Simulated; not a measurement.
Run report: MgZn$_{23}$O$_{24}$, field-gradient calculation (part 1 of 2)

System: MgZn$_{23}$O$_{24}$ (defect cell, 48 atoms in the cell).
Method: DFT, PBE, plane waves, PAW, no spin polarisation.

The structure derives from an entry of the Crystallography Open Database. Figures and captions count atoms from 1; the log counts them from 0 in places.

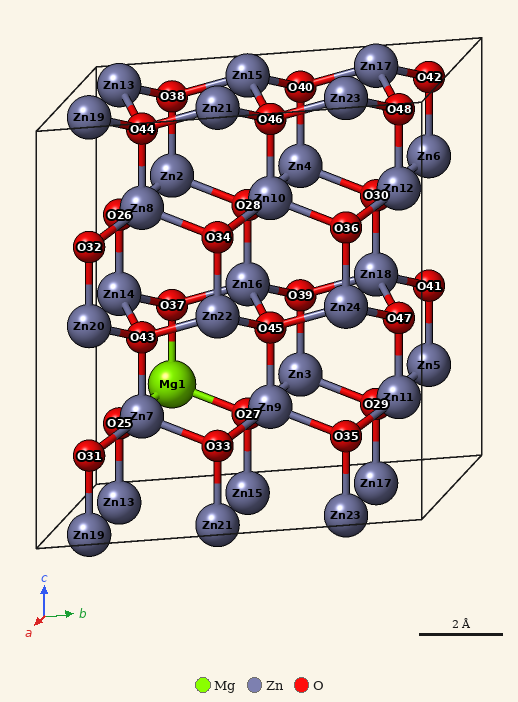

Figure 1. The structure (ball-and-stick view of the cell of the calculation, seen slightly off an axis; atoms are numbered from 1 in the order of the input). An atom can appear more than once, as a periodic image. Near neighbours in the periodic cell (some may lie outside the picture): Mg has 4 O at 1.97 to 1.98 Å; Zn has 4 O at 1.97 to 1.98 Å; O has 1 Mg at 1.97 to 1.98 Å and 3 Zn at 1.97 to 1.98 Å; O has 4 Zn at 1.97 to 1.98 Å.

Results in brief:

| quantity | value |
| --- | --- |
| outcome | converged |
| electrons treated | 430 |
| free energy | −91891.1044 eV |
| Fermi energy | 7.598 eV |
| gap on the k-point mesh | 0.89 eV |
| pressure | 4.84 GPa |
| field gradient V_zz (10²¹ V/m²) | Mg 0.0811, Zn 0.19, Zn 0.18, Zn 0.12, Zn 0.19, Zn 0.12, Zn 0.21, Zn 0.12 (the first 8 of 48 sites) |
| largest force (length of the vector) | 0.237 eV/Å |
| hardware | 4 threads of Arm Neoverse V2, 24 GiB of memory available, shared host |
| wall time | 41 s (CPU time 2.6 min) |
| peak memory | 3.1 GiB |

Remarks:

Settings chosen away from the usual ones: scf.n_extra_bands = 1, kpoints.mp_grid.grid = [2, 2, 2]. These settings are looser than, or depart from, a standard set-up, so the numbers are not reference values for this system. So coarse a mesh can miss the band edges, so the true gap of this method can be much smaller, or zero.

Input file:
```yaml
crystal:
  lattice:
    - [6.498616, 0.0, 0.0]
    - [-4.873962, 8.4419498181, 0.0]
    - [0.0, 0.0, 10.411418]
  atoms:
    - { symbol: Mg, position: [0.1666666666, 0.2222222222, 0.25] }
    - { symbol: Zn, position: [0.1666666666, 0.2222222222, 0.75] }
    - { symbol: Zn, position: [0.1666666666, 0.5555555556, 0.25] }
    - { symbol: Zn, position: [0.1666666666, 0.5555555556, 0.75] }
    - { symbol: Zn, position: [0.1666666666, 0.8888888889, 0.25] }
    - { symbol: Zn, position: [0.1666666666, 0.8888888889, 0.75] }
    - { symbol: Zn, position: [0.6666666666, 0.2222222222, 0.25] }
    - { symbol: Zn, position: [0.6666666666, 0.2222222222, 0.75] }
    - { symbol: Zn, position: [0.6666666666, 0.5555555556, 0.25] }
    - { symbol: Zn, position: [0.6666666666, 0.5555555556, 0.75] }
    - { symbol: Zn, position: [0.6666666666, 0.8888888889, 0.25] }
    - { symbol: Zn, position: [0.6666666666, 0.8888888889, 0.75] }
    - { symbol: Zn, position: [0.3333333334, 0.1111111111, 0.0] }
    - { symbol: Zn, position: [0.3333333334, 0.1111111111, 0.5] }
    - { symbol: Zn, position: [0.3333333334, 0.4444444444, 0.0] }
    - { symbol: Zn, position: [0.3333333334, 0.4444444444, 0.5] }
    - { symbol: Zn, position: [0.3333333334, 0.7777777778, 0.0] }
    - { symbol: Zn, position: [0.3333333334, 0.7777777778, 0.5] }
    - { symbol: Zn, position: [0.8333333334, 0.1111111111, 0.0] }
    - { symbol: Zn, position: [0.8333333334, 0.1111111111, 0.5] }
    - { symbol: Zn, position: [0.8333333334, 0.4444444444, 0.0] }
    - { symbol: Zn, position: [0.8333333334, 0.4444444444, 0.5] }
    - { symbol: Zn, position: [0.8333333334, 0.7777777778, 0.0] }
    - { symbol: Zn, position: [0.8333333334, 0.7777777778, 0.5] }
    - { symbol: O, position: [0.3333333334, 0.1111111111, 0.189505] }
    - { symbol: O, position: [0.3333333334, 0.1111111111, 0.689505] }
    - { symbol: O, position: [0.3333333334, 0.4444444444, 0.189505] }
    - { symbol: O, position: [0.3333333334, 0.4444444444, 0.689505] }
    - { symbol: O, position: [0.3333333334, 0.7777777778, 0.189505] }
    - { symbol: O, position: [0.3333333334, 0.7777777778, 0.689505] }
    - { symbol: O, position: [0.8333333334, 0.1111111111, 0.189505] }
    - { symbol: O, position: [0.8333333334, 0.1111111111, 0.689505] }
    - { symbol: O, position: [0.8333333334, 0.4444444444, 0.189505] }
    - { symbol: O, position: [0.8333333334, 0.4444444444, 0.689505] }
    - { symbol: O, position: [0.8333333334, 0.7777777778, 0.189505] }
    - { symbol: O, position: [0.8333333334, 0.7777777778, 0.689505] }
    - { symbol: O, position: [0.1666666666, 0.2222222222, 0.439505] }
    - { symbol: O, position: [0.1666666666, 0.2222222222, 0.939505] }
    - { symbol: O, position: [0.1666666666, 0.5555555556, 0.439505] }
    - { symbol: O, position: [0.1666666666, 0.5555555556, 0.939505] }
    - { symbol: O, position: [0.1666666666, 0.8888888889, 0.439505] }
    - { symbol: O, position: [0.1666666666, 0.8888888889, 0.939505] }
    - { symbol: O, position: [0.6666666666, 0.2222222222, 0.439505] }
    - { symbol: O, position: [0.6666666666, 0.2222222222, 0.939505] }
    - { symbol: O, position: [0.6666666666, 0.5555555556, 0.439505] }
    - { symbol: O, position: [0.6666666666, 0.5555555556, 0.939505] }
    - { symbol: O, position: [0.6666666666, 0.8888888889, 0.439505] }
    - { symbol: O, position: [0.6666666666, 0.8888888889, 0.939505] }
kpoints:
  mp_grid: { grid: [2, 2, 2] }
scf:
  occupations: { method: fermi_dirac, width: 0.01 }
  n_extra_bands: 1
hamiltonian:
  xc: pbe
  pseudopotentials: { kind: paw }
output:
  forces: true
  stress: true
  populations: true
  efg:
    quadrupole_moments_barn: { Mg: 0.1994, Zn: 0.122, O: -0.02558 }
    contact_densities: true
```

Launch command:
```bash
dft run input.yaml --threads 4 --pin off --max-ram 8192MiB --backend cpu --events-out ev --progress --plain --runs-dir out
```

Log:
```
scf.n_extra_bands = 1 over 215 filled bands (N_el = 430.0): the run solves 216 bands
Engine: dft, aarch64-unknown-linux-gnu
Pseudopotentials: kind: paw
Pseudopotential: Mg, paw, valence charge 10, recommended cutoff 420 eV (normal), Mg.paw
Pseudopotential: Zn, paw, valence charge 12, recommended cutoff 420 eV (normal), Zn.paw
Pseudopotential: O, paw, valence charge 6, recommended cutoff 420 eV (normal), O.paw
Functional definition: PBE
  parameter kappa = 0.804
  parameter beta = 0.06672455060314922
  exchange = pbe_x(kappa = kappa, mu = beta*pi^2/3)
  correlation = pbe_c(beta = beta)
Crystal: 48 atoms, lattice volume = 571.181 Å³
Basis set: ecut = 420 eV, 11187 PW (Γ), exchange–correlation on 90×144×144 points (8 copies of the dense FFT grid, shifted against one another)
Bands: 216, of which v1, the nominal top of the filled ones, is band 215 counted from 1 (214 counted from 0)
Symmetry: 1 space group operations
Space group: P1 (ITA 1), of the structure as read, at distance tolerance 8.3e-5 Å
k-points: 8
Non-local potential: Mg, projectors of the file, l = 0: 3, l = 1: 2, l = 2: 1
Non-local potential: Zn, projectors of the file, l = 0: 2, l = 1: 2, l = 2: 3, l = 3: 1
Non-local potential: O, projectors of the file, l = 0: 2, l = 1: 2, l = 2: 1
PAW form: soft (Blöchl's): semilocal exchange-correlation on the pseudo side does not see the compensation charge
PAW one-centre angular grid: Mg, 110 points (default); XC on 64 Gauss nodes
PAW one-centre angular grid: Zn, 590 points (default); XC on 64 Gauss nodes
PAW one-centre angular grid: O, 110 points (default); XC on 64 Gauss nodes
Initial density: superposition of atomic densities (neutral atoms: chi_scale 0, normalization atom), corrected by the library's trained network
Initial wavefunctions: pseudopotential atomic-orbital guess
Functional: x = pbe(κ = 0.804, μ = 0.2195149727645171), c = pbe(β = 0.06672455060314922)
SCF iter   1: F=—  HF=-91891.101001 eV  |F-HF|=—  |Δ(HF+E_count)|=         —  Δρ=9.35e-4  dr2=4.28e-3  ethr=1.77e-3  ⟨swp⟩=5.9  Hψ=7593  notcnv=0
preconditioner: auto → Resta (q_TF=auto, 2.602 Å⁻¹)  ε∞=16.6  [insulator: Δε(μ)=0.895 eV  Ē_g=8.068 eV  σ=0.010 eV  W_gap=1.00  n_scr=166 (ndim 8)  ℏωp=31.9 eV  f_vac=0.036  D(μ)=0.00/eV (n_scr^D=0)  ε∞_Penn≈16.6]
SCF iter   2: F=—  HF=-91891.102705 eV  |F-HF|=—  |Δ(HF+E_count)|=   1.70e-3  Δρ=4.52e-4  dr2=1.31e-3  ethr=9.95e-7  ⟨swp⟩=2.0  Hψ=4024  notcnv=0
SCF iter   3: F=—  HF=-91891.103802 eV  |F-HF|=—  |Δ(HF+E_count)|=   1.10e-3  Δρ=2.16e-4  dr2=6.53e-4  ethr=3.04e-7  ⟨swp⟩=2.0  Hψ=3456  notcnv=0
SCF iter   4: F=—  HF=-91891.103901 eV  |F-HF|=—  |Δ(HF+E_count)|=   9.89e-5  Δρ=9.53e-5  dr2=1.40e-4  ethr=1.52e-7  ⟨swp⟩=2.0  Hψ=3217  notcnv=0
SCF iter   5: F=—  HF=-91891.103893 eV  |F-HF|=—  |Δ(HF+E_count)|=   8.10e-6  Δρ=6.43e-5  dr2=5.97e-5  ethr=3.26e-8  ⟨swp⟩=2.1  Hψ=3448  notcnv=0
SCF iter   6: F=—  HF=-91891.104419 eV  |F-HF|=—  |Δ(HF+E_count)|=   5.26e-4  Δρ=2.77e-5  dr2=9.25e-6  ethr=1.39e-8  ⟨swp⟩=2.0  Hψ=3448  notcnv=0
SCF iter   7: F=—  HF=-91891.104419 eV  |F-HF|=—  |Δ(HF+E_count)|=   4.98e-7  Δρ=1.62e-5  dr2=2.75e-6  ethr=2.15e-9  ⟨swp⟩=2.0  Hψ=3447  notcnv=0
SCF iter   8: F=—  HF=-91891.104419 eV  |F-HF|=—  |Δ(HF+E_count)|=   6.48e-8  Δρ=8.45e-6  dr2=5.33e-7  ethr=6.41e-10  ⟨swp⟩=2.0  Hψ=3448  notcnv=0
SCF iter   9: F=—  HF=-91891.104419 eV  |F-HF|=—  |Δ(HF+E_count)|=   1.14e-7  Δρ=6.75e-6  dr2=2.55e-7  ethr=1.24e-10  ⟨swp⟩=2.0  Hψ=3448  notcnv=0
SCF iter  10: F=-91891.104419 eV  HF=-91891.104419 eV  |F-HF|=3.67e-9  |Δ(HF+E_count)|=   4.39e-8  Δρ=1.57e-6  dr2=2.39e-8  ethr=2.33e-11  ⟨swp⟩=2.8  Hψ=7204  notcnv=0
SCF 1 converged in 10 iterations: F = -91891.104419 eV  dr2 = 2.39e-8
  greatest PAW one-centre occupation: 1.000 electrons in one spin orbital (limit 2), on the Mg atom at site 0 (counted from 0), in its partial waves of l = 0
```

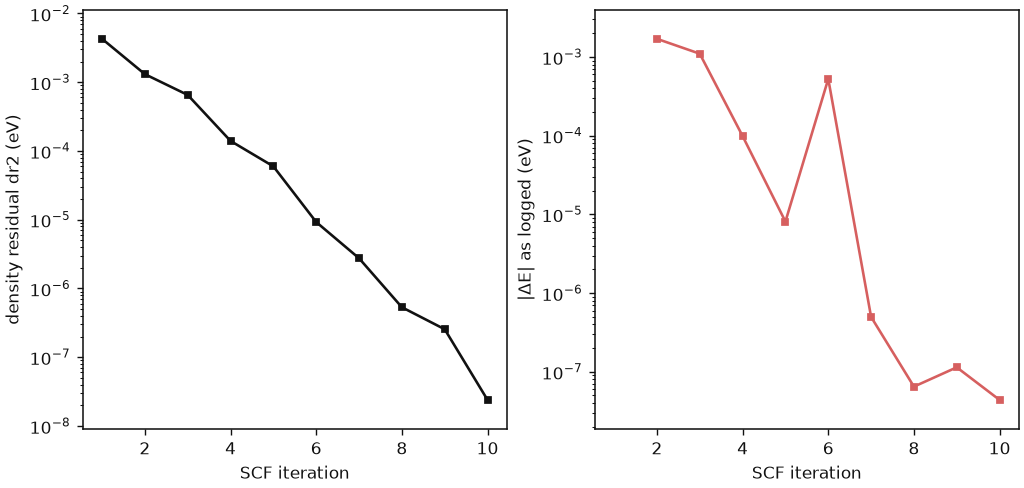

Figure 2. Convergence of the self-consistent field: density residual dr2 and size of the energy change against the SCF iteration. The residual falls at every step.

```
SCF converged after 10 iterations
Free energy (F): -91891.104419 eV
Harris-Foulkes:  -91891.104419 eV  (|F-HF|=3.67e-9)
Internal energy: -91891.104419 eV  (E = F + TS)
E sigma→0 (E₀):  -91891.104419 eV
Fermi energy:    7.597807 eV
--- Per-component energies (eV) ---
  E_band       = 418.099078
  E_kinetic    = 7292.453240
  E_local      = -47948.893352  (includes V_loc(G=0)·N_el)
  E_nonlocal   = 15500.773350
  E_hartree    = 19609.442596
  E_xc         = -4935.094760
  E_vxc        = -3468.711067  (∫ρ·V_xc dr)
  E_paw        = -46226.434203  (= ΣΔE_a)
  E_vpaw       = -10176.453421  (= ΣTr[D̂ρ^β])
  E_aug_tail   = 0.051349  (compensation charges beyond the density's cutoff)
  E_ewald      = -35183.402639
  E_smearing   = -0.000000  (= −TS)
  E_closure    = 0.000000  (closes the sum)
  Σ components = -91891.104419   (vs F -91891.104419, Δ=0.00e0)
--- Forces (eV/Å), atoms counted from 1 ---
  atom   1  Mg     0.00046139    -0.00675232    -0.10324768
  atom   2  Zn    -0.00008530     0.00242119    -0.09912870
  atom   3  Zn     0.04425661     0.04410458    -0.10550478
  atom   4  Zn     0.00143144     0.00250882    -0.06518678
  atom   5  Zn     0.05125255     0.02309962    -0.11060764
  atom   6  Zn     0.00052199     0.00442190    -0.06395669
  atom   7  Zn    -0.00062896    -0.10111540    -0.13894725
  atom   8  Zn    -0.00005979    -0.00013093    -0.06380467
  atom   9  Zn    -0.04436503     0.03233600    -0.10113609
  atom  10  Zn    -0.00157892     0.00270824    -0.06593343
  atom  11  Zn    -0.05135280     0.01978299    -0.11045371
  atom  12  Zn    -0.00066546     0.00437742    -0.06392394
  atom  13  Zn     0.06346019    -0.03914121    -0.03395718
  atom  14  Zn    -0.04048866     0.01571702    -0.03651533
  atom  15  Zn    -0.00068376     0.06647079    -0.03914129
  atom  16  Zn    -0.00061446    -0.04603065    -0.03686578
  atom  17  Zn     0.00167179     0.00177829    -0.05594775
  atom  18  Zn    -0.00015874    -0.00201589    -0.06359343
  atom  19  Zn    -0.06330172    -0.03905686    -0.03457167
  atom  20  Zn     0.04063911     0.01599658    -0.03636273
  atom  21  Zn     0.00082646    -0.00298377    -0.08219322
  atom  22  Zn     0.00076730     0.00331934    -0.05517477
  atom  23  Zn    -0.00153219    -0.00296282    -0.07077968
  atom  24  Zn     0.00030863    -0.00369841    -0.05980069
  atom  25  O     -0.15954758     0.09763131     0.14531615
  atom  26  O      0.00349333    -0.00262743     0.07407534
  atom  27  O      0.00214890    -0.17540676     0.14056801
  atom  28  O      0.00033948     0.00339425     0.07573842
  atom  29  O     -0.00911191    -0.01988970     0.07955616
  atom  30  O     -0.00013455    -0.00199727     0.06159785
  atom  31  O      0.15962258     0.09614145     0.14540690
  atom  32  O     -0.00342542    -0.00272051     0.07401127
  atom  33  O     -0.00189641     0.00135883     0.07352415
  atom  34  O     -0.00028111    -0.00041579     0.06104982
  atom  35  O      0.00894703    -0.00221847     0.07483712
  atom  36  O      0.00019547    -0.00224441     0.06190911
  atom  37  O     -0.00005100     0.00262710    -0.14146049
  atom  38  O     -0.00007954     0.00247287     0.11308923
  atom  39  O     -0.00762679    -0.00086518     0.07092086
  atom  40  O     -0.00316654    -0.00323799     0.06201966
  atom  41  O     -0.00313900    -0.00393603     0.07324222
  atom  42  O     -0.00358567     0.00001539     0.05942430
  atom  43  O     -0.00000959     0.01382927     0.07174343
  atom  44  O     -0.00000141     0.00823487     0.05544978
  atom  45  O      0.00755027     0.00027678     0.06834244
  atom  46  O      0.00310421    -0.00135093     0.06431135
  atom  47  O      0.00306225    -0.00426394     0.07240760
  atom  48  O      0.00351079     0.00003590     0.05987267
  max |Σ_I F_I| component: 2.18e-4 eV/Å
--- Stress (GPa, compression-positive) ---
        4.416938      -0.004521       0.000013
       -0.004521       4.249579      -0.000432
        0.000013      -0.000431       5.840156
  P = ⅓ Tr σ = 4.8356 GPa (48.356 kbar)
--- PAW observables at the nuclei: V_zz in 10²¹ V/m², potentials from the cell's mean, atoms counted from 1 ---
  atom   1  Mg V_zz =    +0.081071   η = 0.1738   by run symmetry: allowed   C_q = +0.3909 MHz
            electrostatic potential = -1105.191045 V   contact ρ = 7797.401274 e/Å³
  atom   2  Zn V_zz =    +0.190249   η = 0.4019   by run symmetry: allowed   C_q = +0.5612 MHz
            electrostatic potential = -3944.851248 V   contact ρ = 166591.335737 e/Å³
  atom   3  Zn V_zz =    +0.184693   η = 0.8711   by run symmetry: allowed   C_q = +0.5448 MHz
            electrostatic potential = -3944.847589 V   contact ρ = 166591.457566 e/Å³
  atom   4  Zn V_zz =    +0.123927   η = 0.7174   by run symmetry: allowed   C_q = +0.3656 MHz
            electrostatic potential = -3944.855834 V   contact ρ = 166591.398125 e/Å³
  atom   5  Zn V_zz =    +0.187569   η = 0.2793   by run symmetry: allowed   C_q = +0.5533 MHz
            electrostatic potential = -3944.852657 V   contact ρ = 166591.452138 e/Å³
  atom   6  Zn V_zz =    +0.120388   η = 0.5310   by run symmetry: allowed   C_q = +0.3551 MHz
            electrostatic potential = -3944.856635 V   contact ρ = 166591.398429 e/Å³
  atom   7  Zn V_zz =    +0.213619   η = 0.3108   by run symmetry: allowed   C_q = +0.6302 MHz
            electrostatic potential = -3944.837193 V   contact ρ = 166591.524927 e/Å³
  atom   8  Zn V_zz =    +0.118831   η = 0.6621   by run symmetry: allowed   C_q = +0.3505 MHz
            electrostatic potential = -3944.857943 V   contact ρ = 166591.398857 e/Å³
  atom   9  Zn V_zz =    -0.191363   η = 0.7906   by run symmetry: allowed   C_q = -0.5645 MHz
            electrostatic potential = -3944.841718 V   contact ρ = 166591.448982 e/Å³
  atom  10  Zn V_zz =    +0.126069   η = 0.7003   by run symmetry: allowed   C_q = +0.3719 MHz
            electrostatic potential = -3944.855438 V   contact ρ = 166591.397122 e/Å³
  atom  11  Zn V_zz =    +0.181711   η = 0.3762   by run symmetry: allowed   C_q = +0.5360 MHz
            electrostatic potential = -3944.850702 V   contact ρ = 166591.440810 e/Å³
  atom  12  Zn V_zz =    +0.119882   η = 0.5340   by run symmetry: allowed   C_q = +0.3536 MHz
            electrostatic potential = -3944.856566 V   contact ρ = 166591.397719 e/Å³
  atom  13  Zn V_zz =    -0.059567   η = 0.6275   by run symmetry: allowed   C_q = -0.1757 MHz
            electrostatic potential = -3944.849296 V   contact ρ = 166591.434212 e/Å³
  atom  14  Zn V_zz =    -0.155930   η = 0.6619   by run symmetry: allowed   C_q = -0.4600 MHz
            electrostatic potential = -3944.845188 V   contact ρ = 166591.417899 e/Å³
  atom  15  Zn V_zz =    -0.070524   η = 0.5659   by run symmetry: allowed   C_q = -0.2080 MHz
            electrostatic potential = -3944.846422 V   contact ρ = 166591.440463 e/Å³
  atom  16  Zn V_zz =    +0.135431   η = 0.4362   by run symmetry: allowed   C_q = +0.3995 MHz
            electrostatic potential = -3944.846062 V   contact ρ = 166591.421980 e/Å³
  atom  17  Zn V_zz =    +0.120912   η = 0.6273   by run symmetry: allowed   C_q = +0.3567 MHz
            electrostatic potential = -3944.860877 V   contact ρ = 166591.381498 e/Å³
  atom  18  Zn V_zz =    +0.111846   η = 0.7327   by run symmetry: allowed   C_q = +0.3299 MHz
            electrostatic potential = -3944.846983 V   contact ρ = 166591.389897 e/Å³
  atom  19  Zn V_zz =    -0.060249   η = 0.6424   by run symmetry: allowed   C_q = -0.1777 MHz
            electrostatic potential = -3944.849166 V   contact ρ = 166591.433876 e/Å³
  atom  20  Zn V_zz =    -0.154756   η = 0.6763   by run symmetry: allowed   C_q = -0.4565 MHz
            electrostatic potential = -3944.845102 V   contact ρ = 166591.417404 e/Å³
  atom  21  Zn V_zz =    +0.152806   η = 0.4637   by run symmetry: allowed   C_q = +0.4508 MHz
            electrostatic potential = -3944.850962 V   contact ρ = 166591.401825 e/Å³
  atom  22  Zn V_zz =    +0.113876   η = 0.7170   by run symmetry: allowed   C_q = +0.3359 MHz
            electrostatic potential = -3944.844917 V   contact ρ = 166591.409406 e/Å³
  atom  23  Zn V_zz =    +0.138854   η = 0.6162   by run symmetry: allowed   C_q = +0.4096 MHz
            electrostatic potential = -3944.855722 V   contact ρ = 166591.393669 e/Å³
  atom  24  Zn V_zz =    +0.115311   η = 0.7982   by run symmetry: allowed   C_q = +0.3402 MHz
            electrostatic potential = -3944.846786 V   contact ρ = 166591.399557 e/Å³
  atom  25  O  V_zz =    -3.531244   η = 0.0637   by run symmetry: allowed   C_q = +2.1842 MHz
            electrostatic potential = -623.935547 V   contact ρ = 2156.349903 e/Å³
  atom  26  O  V_zz =    +0.149957   η = 0.8629   by run symmetry: allowed   C_q = -0.0928 MHz
            electrostatic potential = -623.718415 V   contact ρ = 2156.798109 e/Å³
  atom  27  O  V_zz =    -3.419366   η = 0.0290   by run symmetry: allowed   C_q = +2.1150 MHz
            electrostatic potential = -623.929424 V   contact ρ = 2156.344062 e/Å³
  atom  28  O  V_zz =    +0.130737   η = 0.9015   by run symmetry: allowed   C_q = -0.0809 MHz
            electrostatic potential = -623.718001 V   contact ρ = 2156.798463 e/Å³
  atom  29  O  V_zz =    +0.057006   η = 0.0502   by run symmetry: allowed   C_q = -0.0353 MHz
            electrostatic potential = -623.732718 V   contact ρ = 2156.779605 e/Å³
  atom  30  O  V_zz =    +0.126045   η = 0.5152   by run symmetry: allowed   C_q = -0.0780 MHz
            electrostatic potential = -623.714115 V   contact ρ = 2156.809754 e/Å³
  atom  31  O  V_zz =    -3.529219   η = 0.0641   by run symmetry: allowed   C_q = +2.1829 MHz
            electrostatic potential = -623.934690 V   contact ρ = 2156.348833 e/Å³
  atom  32  O  V_zz =    +0.149501   η = 0.8598   by run symmetry: allowed   C_q = -0.0925 MHz
            electrostatic potential = -623.718379 V   contact ρ = 2156.797981 e/Å³
  atom  33  O  V_zz =    +0.103145   η = 0.6732   by run symmetry: allowed   C_q = -0.0638 MHz
            electrostatic potential = -623.701269 V   contact ρ = 2156.821376 e/Å³
  atom  34  O  V_zz =    +0.129939   η = 0.5281   by run symmetry: allowed   C_q = -0.0804 MHz
```
